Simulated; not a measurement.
# BN: freezing in a mode

The task, for BN: freeze in mode 10 at growing amplitude.

Program: an electronic-structure code. Level of theory: DFT r2SCAN, scalar-relativistic, plane waves, PAW. These are calculated values, not measurements.

### Step 1. The structure to begin with

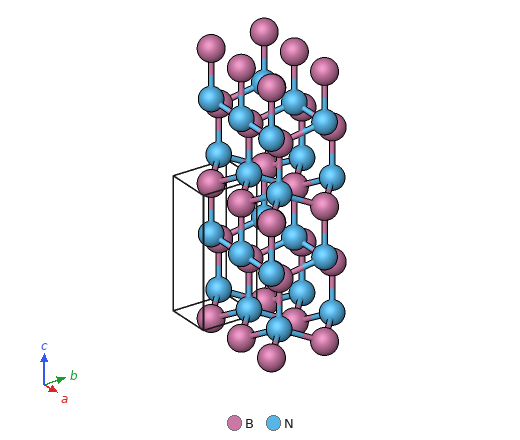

Start, viewed slightly off an axis; boron pink, nitrogen blue. 3×2×2 cells are drawn. Atoms on the faces are drawn again on the opposite ones.

Coordinates:

```
CELL_PARAMETERS angstrom
2.55394 0.00000 0.00000
-1.27697 2.21178 0.00000
0.00000 0.00000 4.22685
ATOMIC_POSITIONS crystal
B 0.66667 0.33333 0.99972
B 0.33333 0.66667 0.49972
N 0.66667 0.33333 0.62528
N 0.33333 0.66667 0.12528
```

It goes back to an entry of the Materials Project, which need not be the stable form.

No relaxation comes first: the listed cell is the starting point.

### Step 2. Zero of energy

The reference gives a free energy of -1087.9318 eV, pressure -4.74 GPa, largest force 0.025 eV/Å and gap on the mesh 5.76 eV. It was computed beforehand with the settings of the runs below.

### Step 3. Next: freezing in a mode

Mode 10 of the phonon run on this cell, counted from the lowest, is frozen in: each atom moves by x times its row below, so x is the largest displacement.

```
atom     ux      uy     uz
  B1  0.000   1.000  0.000
  B2  0.000   1.000  0.000
  N3  0.000  -0.772  0.000
  N4  0.000  -0.772  0.000
```

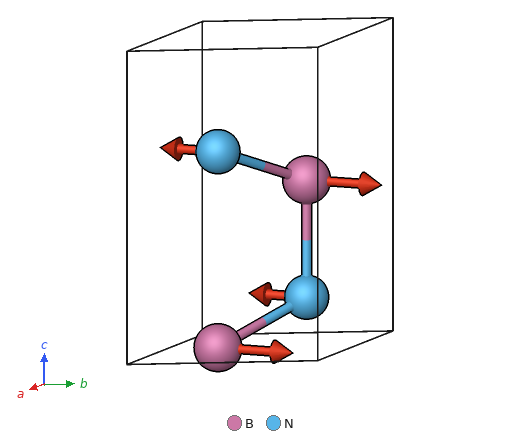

The mode's pattern as arrows, enlarged. Each atom of the cell is drawn once.

### Step 4. Point x = -0.120 Å

input.yaml

```yaml
crystal:
  lattice:
    - [2.5539396017, 0.0, 0.0]
    - [-1.2769698009, 2.2117765748, 0.0]
    - [0.0, 0.0, 4.226855]
  atoms:
    - { symbol: B, position: [0.6395391527, 0.2790783053, 0.999724] }
    - { symbol: B, position: [0.3062058193, 0.6124116387, 0.499724] }
    - { symbol: "N", position: [0.6876025149, 0.3752050298, 0.625276] }
    - { symbol: "N", position: [0.3542691816, 0.7085383632, 0.125276] }
basis:
  ecutwfc: 500
kpoints:
  mp_grid: { grid: [12, 12, 6] }
hamiltonian:
  xc: r2scan
scf:
  occupations: { method: gaussian, width: 0.05 }
output:
  forces: true
  stress: true
  eigenvalues: true
```

On the command line:

```console
dft run input.yaml --threads 2 --pin off --max-ram 5120MiB --backend cpu --events-out ev --progress --plain --runs-dir out
```

What it wrote:

```text
Warning: RAYON_NUM_THREADS=2 ignored (pool sized by the plan → 2); use --threads N
Engine: dft, x86_64-unknown-linux-gnu
Pseudopotentials: kind: paw
Pseudopotential: B, paw, valence charge 3, recommended cutoff 500 eV (meta_gga), B.paw
Pseudopotential: N, paw, valence charge 5, recommended cutoff 500 eV (meta_gga), N.paw
Functional definition: r2SCAN
  parameter k0 = 0.174
  parameter k1 = 0.065
  parameter a1 = 4.9479
  exchange = r2scan_x(k0 = k0, k1 = k1, a1 = a1)
  correlation = r2scan_c
Crystal: 4 atoms, lattice volume = 23.876 Å³
Basis set: ecut = 500 eV, 591 PW (Γ), exchange–correlation on 80×80×128 points (64 copies of the dense FFT grid, shifted against one another)
Bands: 12, of which v1, the nominal top of the filled ones, is band 8 counted from 1 (7 counted from 0)
Symmetry: 2 space group operations
Space group: Cm (ITA 8), of the structure as read, at distance tolerance 2.9e-5 Å
k-points: 242 of 864 (time reversal used)
Non-local potential: B, projectors of the file, l = 0: 2, l = 1: 2, l = 2: 1
Non-local potential: N, projectors of the file, l = 0: 2, l = 1: 2, l = 2: 1
PAW form: soft (Blöchl's): semilocal exchange-correlation on the pseudo side does not see the compensation charge
PAW frozen core: B, regenerated for the run's functional (the file was generated under x = pbe(κ = 0.804, μ = 0.2195149727645171), c = pbe(β = 0.06672455060314922))
PAW frozen core: N, regenerated for the run's functional (the file was generated under x = pbe(κ = 0.804, μ = 0.2195149727645171), c = pbe(β = 0.06672455060314922))
PAW one-centre angular grid: B, 302 points (default); XC on 160 Gauss nodes
PAW one-centre angular grid: N, 302 points (default); XC on 160 Gauss nodes
Initial density: superposition of atomic densities (neutral atoms: chi_scale 0, normalization atom), corrected by the library's trained network
Initial wavefunctions: pseudopotential atomic-orbital guess
Functional: x = r2scan, c = r2scan; τ floored in thin density (d = 2e-4 eV/Å³)
SCF iter   1: F=—  HF=-1086.664489 eV  |F-HF|=—  |Δ(HF+E_count)|=         —  Δρ=1.14e-2  dr2=2.25e-2  dr2_τ=6.69e-1  ethr=1.77e-3  ⟨swp⟩=6.6  Hψ=18229  notcnv=0
preconditioner: auto → none  [insulator: Δε(μ)=4.457 eV  Ē_g=18.137 eV  σ=0.050 eV  W_gap=1.00  n_scr=2 (ndim 8)  ℏωp=30.4 eV  f_vac=0.000  D(μ)=0.00/eV (n_scr^D=0)  ε∞_Penn≈3.8]
SCF iter   2: F=—  HF=-1086.838204 eV  |F-HF|=—  |Δ(HF+E_count)|=   1.74e-1  Δρ=6.57e-3  dr2=4.01e-3  dr2_τ=3.74e-4  ethr=1.40e-4  ⟨swp⟩=2.4  Hψ=7873  notcnv=0
SCF iter   3: F=—  HF=-1086.839017 eV  |F-HF|=—  |Δ(HF+E_count)|=   8.13e-4  Δρ=1.27e-3  dr2=1.72e-4  dr2_τ=5.83e-5  ethr=2.50e-5  ⟨swp⟩=2.3  Hψ=4791  notcnv=0
SCF iter   4: F=—  HF=-1086.839063 eV  |F-HF|=—  |Δ(HF+E_count)|=   4.64e-5  Δρ=4.91e-4  dr2=5.57e-5  dr2_τ=9.49e-6  ethr=1.07e-6  ⟨swp⟩=2.1  Hψ=4642  notcnv=0
SCF iter   5: F=—  HF=-1086.839049 eV  |F-HF|=—  |Δ(HF+E_count)|=   1.47e-5  Δρ=1.01e-4  dr2=1.23e-6  dr2_τ=1.38e-7  ethr=3.48e-7  ⟨swp⟩=2.3  Hψ=4464  notcnv=0
SCF iter   6: F=—  HF=-1086.839049 eV  |F-HF|=—  |Δ(HF+E_count)|=   7.84e-7  Δρ=2.43e-5  dr2=1.75e-7  dr2_τ=9.34e-9  ethr=7.70e-9  ⟨swp⟩=2.0  Hψ=4451  notcnv=0
SCF iter   7: F=-1086.839049 eV  HF=-1086.839049 eV  |F-HF|=4.43e-9  |Δ(HF+E_count)|=   1.16e-8  Δρ=9.45e-6  dr2=5.79e-9  dr2_τ=5.05e-10  ethr=6.25e-10  ⟨swp⟩=4.9  Hψ=12397  notcnv=0
SCF 1 converged in 7 iterations: F = -1086.839049 eV  dr2 = 5.79e-9
SCF converged after 7 iterations
Free energy (F): -1086.839049 eV
Harris-Foulkes:  -1086.839049 eV  (|F-HF|=4.43e-9)
Internal energy: -1086.839049 eV  (E = F + TS)
E sigma→0 (E₀):  -1086.839049 eV
Fermi energy:    14.224216 eV
--- Per-component energies (eV) ---
  E_band       = 41.448941
  E_kinetic    = 372.414324
  E_local      = -360.928256  (includes V_loc(G=0)·N_el)
  E_nonlocal   = 112.827653
  E_hartree    = 102.568381
  E_xc         = -184.497739
  E_vxc        = -255.427783  (∫ρ·V_xc dr)
  E_paw        = -419.229880  (= ΣΔE_a)
  E_vpaw       = -46.623139  (= ΣTr[D̂ρ^β])
  E_aug_tail   = 0.000047  (compensation charges beyond the density's cutoff)
  E_vtau       = 14.049987  (kinetic-family band-sum trace: ∫τ·v_τ [+ j·A + Jᵃ·Aᵃ] dr)
  E_ewald      = -709.897567
  E_core_change = -0.096013  (= ΣΔE_core)
  E_smearing   = -0.000000  (= −TS)
  E_closure    = 0.000000  (closes the sum)
  Σ components = -1086.839049   (vs F -1086.839049, Δ=0.00e0)
--- Forces (eV/Å), atoms counted from 1 ---
  atom   1  B     -0.00000000     6.70954794    -1.47034632
  atom   2  B     -0.00000000     3.54467312    -0.87842748
  atom   3  N      0.00000000    -3.44456621     0.87058917
  atom   4  N      0.00000000    -6.80959138     1.47812613
  max |Σ_I F_I| component: 6.35e-5 eV/Å
--- Stress (GPa, compression-positive) ---
        3.565705      -0.000000       0.000000
       -0.000000      22.823524      -6.068478
        0.000000      -6.068396       0.000533
  P = ⅓ Tr σ = 8.7966 GPa (87.966 kbar)
--- Band table (eV; the first three rows and the last of 242) ---
  k-point 0: bands = ["-10.3820", "-6.2877", "-0.2053", "7.9027", "7.9081", "10.4779", "11.6266", "12.0065", "19.3134", "19.4094", "19.9176", "20.4497"]
  k-point 1: bands = ["-10.2131", "-6.8155", "0.6159", "7.8558", "7.9498", "9.8104", "11.5417", "11.7974", "19.2469", "19.4334", "19.9957", "20.9585"]
  k-point 2: bands = ["-9.7135", "-7.8755", "2.5267", "7.0474", "8.0502", "8.7495", "11.3664", "11.5221", "19.1453", "19.4894", "20.0608", "21.6485"]
  k-point 241: bands = ["-5.7935", "-5.7016", "1.6010", "2.4943", "3.9389", "5.1298", "7.3579", "8.2971", "19.3213", "20.5253", "21.0607", "22.5398"]
```

It took 2.2 s on 2 threads of AMD EPYC 9R45 (Zen 5), shared host; peak memory 0.51 GiB.

### Step 5. Point x = 0.090 Å

input.yaml

```yaml
crystal:
  lattice:
    - [2.5539396017, 0.0, 0.0]
    - [-1.2769698009, 2.2117765748, 0.0]
    - [0.0, 0.0, 4.226855]
  atoms:
    - { symbol: B, position: [0.6870123022, 0.3740246043, 0.999724] }
    - { symbol: B, position: [0.3536789688, 0.7073579377, 0.499724] }
    - { symbol: "N", position: [0.6509647805, 0.301929561, 0.625276] }
    - { symbol: "N", position: [0.3176314472, 0.6352628943, 0.125276] }
basis:
  ecutwfc: 500
kpoints:
  mp_grid: { grid: [12, 12, 6] }
hamiltonian:
  xc: r2scan
scf:
  occupations: { method: gaussian, width: 0.05 }
output:
  forces: true
  stress: true
  eigenvalues: true
  write_density: true
  write_potential: true
  elf: true
  volumetric_format: npy
```

On the command line:

```console
dft run input.yaml --threads 2 --pin off --max-ram 5120MiB --backend cpu --events-out ev --progress --plain --runs-dir out
```

What it wrote:

```text
[... 34 lines left out ...]
SCF 1 converged in 6 iterations: F = -1087.316107 eV  dr2 = 8.78e-8
SCF converged after 6 iterations
Free energy (F): -1087.316107 eV
Harris-Foulkes:  -1087.316107 eV  (|F-HF|=1.99e-8)
Internal energy: -1087.316107 eV  (E = F + TS)
E sigma→0 (E₀):  -1087.316107 eV
Fermi energy:    14.182239 eV
--- Per-component energies (eV) ---
  E_band       = 41.724853
  E_kinetic    = 371.653206
  E_local      = -358.020907  (includes V_loc(G=0)·N_el)
  E_nonlocal   = 112.264910
  E_hartree    = 101.749868
  E_xc         = -184.424885
  E_vxc        = -255.291687  (∫ρ·V_xc dr)
  E_paw        = -419.033698  (= ΣΔE_a)
  E_vpaw       = -46.398342  (= ΣTr[D̂ρ^β])
  E_aug_tail   = 0.000047  (compensation charges beyond the density's cutoff)
  E_vtau       = 14.020327  (kinetic-family band-sum trace: ∫τ·v_τ [+ j·A + Jᵃ·Aᵃ] dr)
  E_ewald      = -711.408635
  E_core_change = -0.096013  (= ΣΔE_core)
  E_smearing   = -0.000000  (= −TS)
  E_closure    = 0.000000  (closes the sum)
  Σ components = -1087.316107   (vs F -1087.316107, Δ=0.00e0)
--- Forces (eV/Å), atoms counted from 1 ---
  atom   1  B      0.00000000    -2.97248402    -0.52369570
  atom   2  B      0.00000000    -4.72754797    -0.76760224
  atom   3  N     -0.00000000     4.78827153     0.77099779
  atom   4  N     -0.00000000     2.91158286     0.52024540
  max |Σ_I F_I| component: 1.78e-4 eV/Å
--- Stress (GPa, compression-positive) ---
        0.242062      -0.000000      -0.000000
       -0.000000      10.577027       4.105647
       -0.000000       4.105671      -2.367204
  P = ⅓ Tr σ = 2.8173 GPa (28.173 kbar)
--- Band table (eV; the first three rows and the last of 242) ---
  k-point 0: bands = ["-10.3665", "-6.2378", "-0.2075", "8.2373", "8.2598", "10.4229", "11.4323", "11.7921", "19.5859", "19.6226", "20.0605", "20.5727"]
  k-point 1: bands = ["-10.1969", "-6.7741", "0.6279", "8.2538", "8.3009", "9.7204", "11.3217", "11.5458", "19.5279", "19.6996", "20.3027", "20.9318"]
  k-point 2: bands = ["-9.6950", "-7.8455", "2.5703", "7.3170", "8.4420", "8.7917", "11.0885", "11.2099", "19.5130", "19.8710", "20.4043", "21.5510"]
  k-point 241: bands = ["-5.7200", "-5.6547", "1.7300", "2.4272", "4.1068", "5.0220", "7.3809", "8.1173", "19.6175", "20.6164", "21.5202", "22.9548"]
```

It took 2.8 s on 2 threads of AMD EPYC 9R45 (Zen 5), shared host; peak memory 0.51 GiB.

The maps below are laid out on this run's own conventional cell (a, b, c = 4.424, 2.554, 4.227 Å).

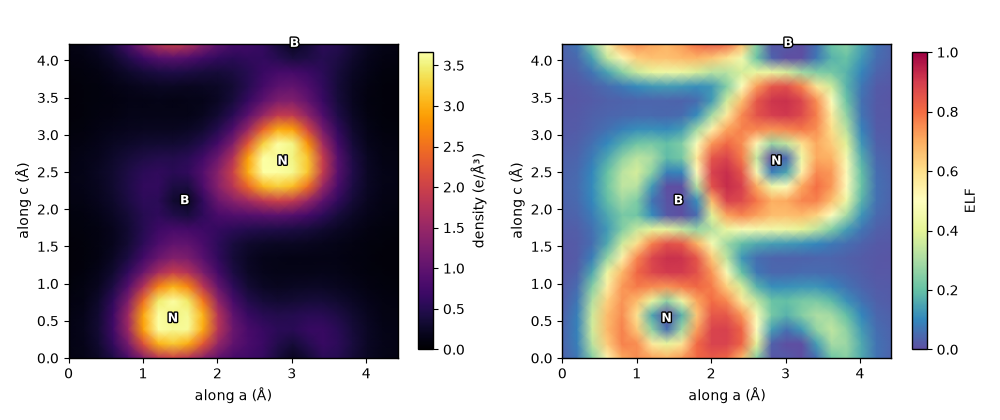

Density (left) and ELF (right) in a lattice plane of the grid's cell (edges 4.42 and 4.23 Å, at 0.000 of the third edge), which holds B and N. Only atoms in the plane are labelled. Both are smooth fields of the valence electrons: close to the nuclei they are not physical.

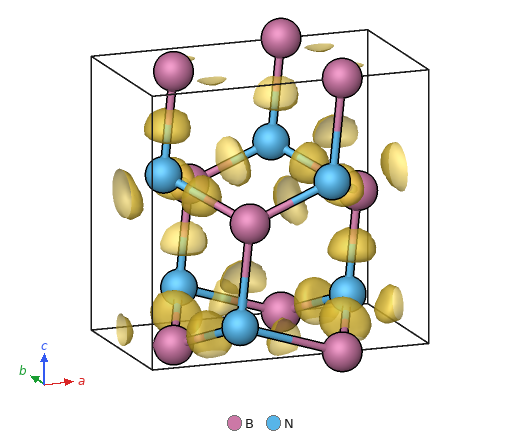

Surface of ELF = 0.85, drawn in one cell.

The highest ELF values outside the cores: 0.93 on the B–N line, 0.6 Å from B; 0.91 on the N–B line, 0.7 Å from N.

### Step 6. Point x = -0.060 Å

input.yaml

```yaml
crystal:
  lattice:
    - [2.5539396017, 0.0, 0.0]
    - [-1.2769698009, 2.2117765748, 0.0]
    - [0.0, 0.0, 4.226855]
  atoms:
    - { symbol: B, position: [0.6531029097, 0.3062058193, 0.999724] }
    - { symbol: B, position: [0.3197695763, 0.6395391527, 0.499724] }
    - { symbol: "N", position: [0.6771345908, 0.3542691816, 0.625276] }
    - { symbol: "N", position: [0.3438012575, 0.6876025149, 0.125276] }
basis:
  ecutwfc: 500
kpoints:
  mp_grid: { grid: [12, 12, 6] }
hamiltonian:
  xc: r2scan
scf:
  occupations: { method: gaussian, width: 0.05 }
output:
  forces: true
  stress: true
  eigenvalues: true
```

On the command line:

```console
dft run input.yaml --threads 2 --pin off --max-ram 5120MiB --backend cpu --events-out ev --progress --plain --runs-dir out
```

What it wrote:

```text
[... 34 lines left out ...]
SCF 1 converged in 6 iterations: F = -1087.657631 eV  dr2 = 2.31e-8
SCF converged after 6 iterations
Free energy (F): -1087.657631 eV
Harris-Foulkes:  -1087.657631 eV  (|F-HF|=6.83e-10)
Internal energy: -1087.657631 eV  (E = F + TS)
E sigma→0 (E₀):  -1087.657631 eV
Fermi energy:    14.092204 eV
--- Per-component energies (eV) ---
  E_band       = 41.919100
  E_kinetic    = 371.122457
  E_local      = -355.971983  (includes V_loc(G=0)·N_el)
  E_nonlocal   = 111.868100
  E_hartree    = 101.169969
  E_xc         = -184.375187
  E_vxc        = -255.197093  (∫ρ·V_xc dr)
  E_paw        = -418.895425  (= ΣΔE_a)
  E_vpaw       = -46.239407  (= ΣTr[D̂ρ^β])
  E_aug_tail   = 0.000046  (compensation charges beyond the density's cutoff)
  E_vtau       = 13.998826  (kinetic-family band-sum trace: ∫τ·v_τ [+ j·A + Jᵃ·Aᵃ] dr)
  E_ewald      = -712.479595
  E_core_change = -0.096013  (= ΣΔE_core)
  E_smearing   = -0.000000  (= −TS)
  E_closure    = 0.000000  (closes the sum)
  Σ components = -1087.657631   (vs F -1087.657631, Δ=0.00e0)
--- Forces (eV/Å), atoms counted from 1 ---
  atom   1  B     -0.00000000     2.96011552    -0.30765477
  atom   2  B     -0.00000000     2.18855822    -0.23655998
  atom   3  N      0.00000000    -2.16005157     0.23557391
  atom   4  N      0.00000000    -2.98852873     0.30863385
  max |Σ_I F_I| component: 9.34e-5 eV/Å
--- Stress (GPa, compression-positive) ---
       -2.328016      -0.000000       0.000000
       -0.000000       2.092442      -2.553228
        0.000000      -2.553255      -3.961397
  P = ⅓ Tr σ = -1.3990 GPa (-13.990 kbar)
--- Band table (eV; the first three rows and the last of 242) ---
  k-point 0: bands = ["-10.3550", "-6.2018", "-0.2085", "8.5315", "8.5579", "10.4517", "11.2285", "11.5122", "19.8051", "19.8378", "20.2027", "20.7437"]
  k-point 1: bands = ["-10.1849", "-6.7442", "0.6368", "8.6132", "8.6170", "9.6893", "11.0895", "11.2445", "19.8382", "19.9709", "20.5956", "20.8926"]
  k-point 2: bands = ["-9.6815", "-7.8238", "2.6009", "7.5051", "8.8201", "8.9433", "10.7822", "10.8556", "19.9846", "20.2852", "20.7097", "21.4258"]
  k-point 241: bands = ["-5.6653", "-5.6218", "1.8606", "2.3375", "4.2858", "4.9033", "7.4308", "7.9387", "19.8878", "20.5887", "22.0361", "23.3458"]
```

It took 2.1 s on 2 threads of AMD EPYC 9R45 (Zen 5), shared host; peak memory 0.5 GiB.

### Step 7. x = 0.030 Å

input.yaml

```yaml
crystal:
  lattice:
    - [2.5539396017, 0.0, 0.0]
    - [-1.2769698009, 2.2117765748, 0.0]
    - [0.0, 0.0, 4.226855]
  atoms:
    - { symbol: B, position: [0.6734485452, 0.3468970903, 0.999724] }
    - { symbol: B, position: [0.3401152118, 0.6802304237, 0.499724] }
    - { symbol: "N", position: [0.6614327046, 0.3228654092, 0.625276] }
    - { symbol: "N", position: [0.3280993713, 0.6561987425, 0.125276] }
basis:
  ecutwfc: 500
kpoints:
  mp_grid: { grid: [12, 12, 6] }
hamiltonian:
  xc: r2scan
scf:
  occupations: { method: gaussian, width: 0.05 }
output:
  forces: true
  stress: true
  eigenvalues: true
```

On the command line:

```console
dft run input.yaml --threads 2 --pin off --max-ram 5120MiB --backend cpu --events-out ev --progress --plain --runs-dir out
```

What it wrote:

```text
Warning: RAYON_NUM_THREADS=2 ignored (pool sized by the plan → 2); use --threads N
[... 10 set-up lines as earlier in the session ...]
Crystal: 4 atoms, lattice volume = 23.876 Å³
Basis set: ecut = 500 eV, 591 PW (Γ), exchange–correlation on 80×80×128 points (64 copies of the dense FFT grid, shifted against one another)
Bands: 12, of which v1, the nominal top of the filled ones, is band 8 counted from 1 (7 counted from 0)
[... 2 set-up lines as earlier in the session ...]
k-points: 242 of 864 (time reversal used)
[... 10 set-up lines as earlier in the session ...]
SCF iter   1: F=—  HF=-1087.678708 eV  |F-HF|=—  |Δ(HF+E_count)|=         —  Δρ=1.03e-2  dr2=1.69e-2  dr2_τ=6.29e-1  ethr=1.77e-3  ⟨swp⟩=6.3  Hψ=17725  notcnv=0
preconditioner: auto → none  [insulator: Δε(μ)=5.517 eV  Ē_g=18.626 eV  σ=0.050 eV  W_gap=1.00  n_scr=2 (ndim 8)  ℏωp=30.4 eV  f_vac=0.000  D(μ)=0.00/eV (n_scr^D=0)  ε∞_Penn≈3.7]
SCF iter   2: F=—  HF=-1087.862682 eV  |F-HF|=—  |Δ(HF+E_count)|=   1.84e-1  Δρ=6.34e-3  dr2=3.81e-3  dr2_τ=2.60e-4  ethr=1.06e-4  ⟨swp⟩=2.2  Hψ=7792  notcnv=0
SCF iter   3: F=—  HF=-1087.863120 eV  |F-HF|=—  |Δ(HF+E_count)|=   4.38e-4  Δρ=5.52e-4  dr2=2.94e-5  dr2_τ=4.01e-5  ethr=2.38e-5  ⟨swp⟩=2.5  Hψ=5006  notcnv=0
SCF iter   4: F=—  HF=-1087.863137 eV  |F-HF|=—  |Δ(HF+E_count)|=   1.68e-5  Δρ=1.06e-4  dr2=1.02e-6  dr2_τ=1.31e-7  ethr=1.84e-7  ⟨swp⟩=2.2  Hψ=4836  notcnv=0
SCF iter   5: F=—  HF=-1087.863137 eV  |F-HF|=—  |Δ(HF+E_count)|=   5.84e-7  Δρ=3.97e-5  dr2=3.35e-7  dr2_τ=2.74e-8  ethr=6.39e-9  ⟨swp⟩=2.0  Hψ=4811  notcnv=0
SCF iter   6: F=-1087.863137 eV  HF=-1087.863137 eV  |F-HF|=1.89e-9  |Δ(HF+E_count)|=   5.48e-8  Δρ=9.99e-6  dr2=1.24e-8  dr2_τ=1.30e-9  ethr=6.25e-10  ⟨swp⟩=3.0  Hψ=11300  notcnv=0
SCF 1 converged in 6 iterations: F = -1087.863137 eV  dr2 = 1.24e-8
SCF converged after 6 iterations
Free energy (F): -1087.863137 eV
Harris-Foulkes:  -1087.863137 eV  (|F-HF|=1.89e-9)
Internal energy: -1087.863137 eV  (E = F + TS)
E sigma→0 (E₀):  -1087.863137 eV
Fermi energy:    13.970627 eV
--- Per-component energies (eV) ---
  E_band       = 42.033389
  E_kinetic    = 370.809559
  E_local      = -354.754001  (includes V_loc(G=0)·N_el)
  E_nonlocal   = 111.631884
  E_hartree    = 100.823813
  E_xc         = -184.346374
  E_vxc        = -255.141667  (∫ρ·V_xc dr)
  E_paw        = -418.813164  (= ΣΔE_a)
  E_vpaw       = -46.144630  (= ΣTr[D̂ρ^β])
  E_aug_tail   = 0.000046  (compensation charges beyond the density's cutoff)
  E_vtau       = 13.985837  (kinetic-family band-sum trace: ∫τ·v_τ [+ j·A + Jᵃ·Aᵃ] dr)
  E_ewald      = -713.118888
  E_core_change = -0.096013  (= ΣΔE_core)
  E_smearing   = -0.000000  (= −TS)
  E_closure    = 0.000000  (closes the sum)
  Σ components = -1087.863137   (vs F -1087.863137, Δ=0.00e0)
--- Forces (eV/Å), atoms counted from 1 ---
  atom   1  B      0.00000000    -1.19474448    -0.04495264
  atom   2  B      0.00000000    -1.38629591    -0.05372871
  atom   3  N     -0.00000000     1.39361647     0.05388838
  atom   4  N     -0.00000000     1.18739178     0.04479070
  max |Σ_I F_I| component: 3.21e-5 eV/Å
--- Stress (GPa, compression-positive) ---
       -3.959677      -0.000000      -0.000000
       -0.000000      -2.881869       1.226620
       -0.000000       1.226615      -4.882029
  P = ⅓ Tr σ = -3.9079 GPa (-39.079 kbar)
--- Band table (eV; the first three rows and the last of 242) ---
  k-point 0: bands = ["-10.3481", "-6.1801", "-0.2091", "8.7446", "8.7563", "10.5812", "11.0657", "11.2061", "19.9815", "20.0021", "20.2505", "20.9524"]
  k-point 1: bands = ["-10.1777", "-6.7263", "0.6421", "8.8538", "8.8623", "9.7368", "10.8991", "10.9575", "20.1259", "20.1839", "20.7083", "20.9632"]
  k-point 2: bands = ["-9.6734", "-7.8108", "2.6188", "7.6014", "9.1424", "9.1639", "10.4990", "10.5236", "20.4962", "20.6596", "20.9659", "21.2593"]
  k-point 241: bands = ["-5.6281", "-5.6059", "1.9897", "2.2317", "4.4612", "4.7715", "7.5125", "7.7721", "20.1264", "20.4858", "22.5520", "23.3637"]
```

Run time: 2.1 s. Hardware: 2 threads of AMD EPYC 9R45 (Zen 5), shared host; peak memory 0.47 GiB.

(Continued in part 2 of 2.)
